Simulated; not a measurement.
# Electron bands of PbS

PbS in the tetragonal space group P4/nmm, with a = 4.121 Å and c = 11.286 Å. These bands were calculated with the r²SCAN functional (a plane-wave cutoff of 500 eV and 4 × 6 × 6 k-points). Dots are the computed points. Zero is the top of the valence band.

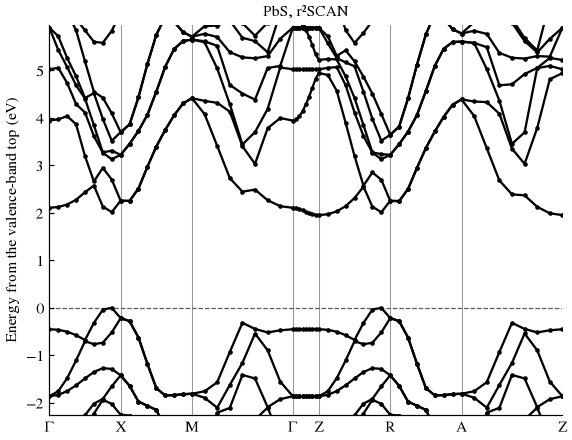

On the lines shown, the highest filled state is between X and Γ (about 13 % of the way from X), the lowest empty one at Z. The gap between them is 1.95 eV and indirect; the smallest vertical gap is 2.01 eV, between R and Z (about 13 % of the way from R). The run leaves out spin–orbit coupling, which for Pb splits and shifts bands noticeably. PbS normally takes another structure (Fm3̄m).

| point | highest filled (eV) | lowest empty (eV) | difference (eV) |
| --- | --- | --- | --- |
| Γ | −0.45 | 2.11 | 2.56 |
| X | −0.22 | 2.25 | 2.47 |
| M | −1.81 | 4.42 | 6.23 |
| Z | −0.45 | 1.95 | 2.41 |
| R | −0.22 | 2.25 | 2.47 |
| A | −1.81 | 4.39 | 6.20 |

What the underlying runs cost (r2SCAN, PbS, 4 atoms, k-mesh 4×6×6, cutoff 500 eV), all on 2 threads of Intel Xeon Platinum 8488C (Sapphire Rapids), shared host:

| run | dense mesh | wall time |
| --- | --- | --- |
| SCF | – | 17 s |
| SCF, dense-mesh levels and bands, from a saved state | 6×12×12 | 60 s |
